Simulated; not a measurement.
# How the atoms sit in LiCl

LiCl (space group P6₃mc, No. 186), a = 3.799 Å and c = 6.038 Å. The picture shows the structure after relaxing cell and atoms with LDA.

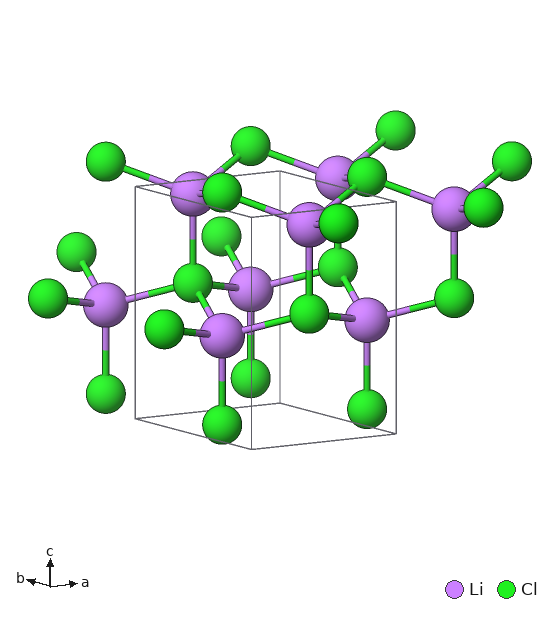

Thin lines mark the conventional cell. Atoms beyond the cell are drawn where they complete the neighbours of those inside.

**By how many Cl atoms is Li surrounded, and in which shape?** Four Cl, at the corners of a tetrahedron, 2.30–2.31 Å away.

**And seen from Cl: to which atoms is it bound?** To four Li.

**Which formula do these two numbers give?** Each Li has 4 bonds to Cl and each Cl has 4 to Li, so there is 4/4 = 1 Cl for each Li: LiCl.

This is not the usual form of LiCl, which has the space group Fm3̄m.

Measured cost: 4.4 s on 4 threads of Arm Neoverse V1, shared host (cell relaxation, LDA, LiCl, 4 atoms, k-mesh 9×9×4, cutoff 420 eV).
